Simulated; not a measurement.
YTe

Input

```
crystal:
  lattice:
    - [0.0, 3.04, 3.04]
    - [3.04, 0.0, 3.04]
    - [3.04, 3.04, 0.0]
  atoms:
    - { symbol: Te, position: [0.0, 0.0, 0.0] }
    - { symbol: "Y", position: [0.5, 0.5, 0.5] }
hamiltonian:
  xc: pbesol
  pseudopotentials: { kind: paw }
kpoints:
  mp_grid: { grid: [8, 8, 8] }
  band_path:
    path:
      - [[0.0, 0.0, 0.0], [0.5, 0.0, 0.5], [0.5, 0.25, 0.75], [0.375, 0.375, 0.75], [0.0, 0.0, 0.0], [0.5, 0.5, 0.5], [0.625, 0.25, 0.625], [0.5, 0.25, 0.75], [0.5, 0.5, 0.5], [0.375, 0.375, 0.75]]
      - [[0.625, 0.25, 0.625], [0.5, 0.0, 0.5]]
    npoints: 14
scf:
  occupations: { method: fermi_dirac, width: 0.05 }
  n_extra_bands: 6
output:
  forces: true
  stress: true
  eigenvalues: true
  fatbands: true
  write_density: true
  write_potential: true
  elf: true
  volumetric_format: npy
```

Command:

```sh
dft run input.yaml --threads 2 --pin off --max-ram 5632MiB --backend cpu --events-out ev --progress --plain --runs-dir out
```

Below, planes, directions and counts refer to the conventional cell (a = 6.08 Å, b = 6.08 Å, c = 6.08 Å, α = 90.00°, β = 90.00°, γ = 90.00°).

Space group Fm-3m.

Method: Kohn-Sham DFT of a periodic cell, PBEsol, built-in PAW.

### Predict the valence pseudo-density and electron localisation function between the atoms.

Y–Te (3.04 Å): the density is about 0.23 e/Å³ at the midpoint; the ELF peaks at about 0.65 in the valence shell of Te, 1.3 Å from its nucleus, and is about 0.35 at the midpoint.

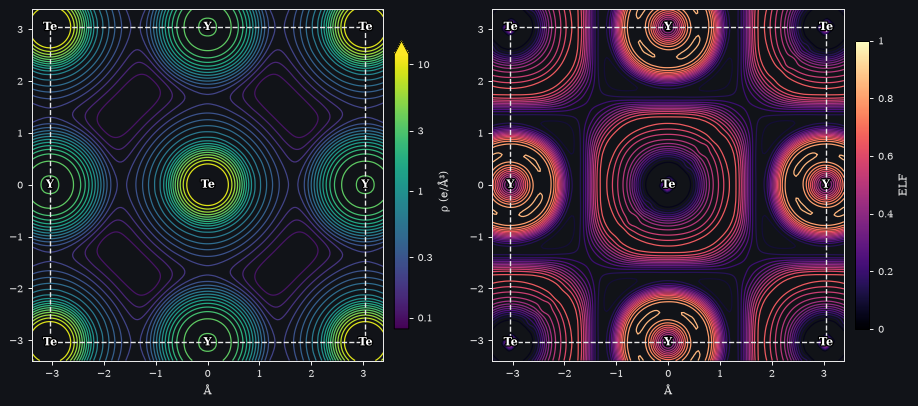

Computed valence pseudo-density and electron localisation function on the (010) plane of the conventional cell, in this order. 

The density is the valence pseudo-density of a PAW calculation; it isn't the true density close to the nuclei.

The PBEsol band structure behind this (2 atoms in its input) took 3.6 s on 2 threads of Arm Neoverse V1, with a peak memory of 0.36 GiB. The host was shared, so the time is rough. The program was a development build.
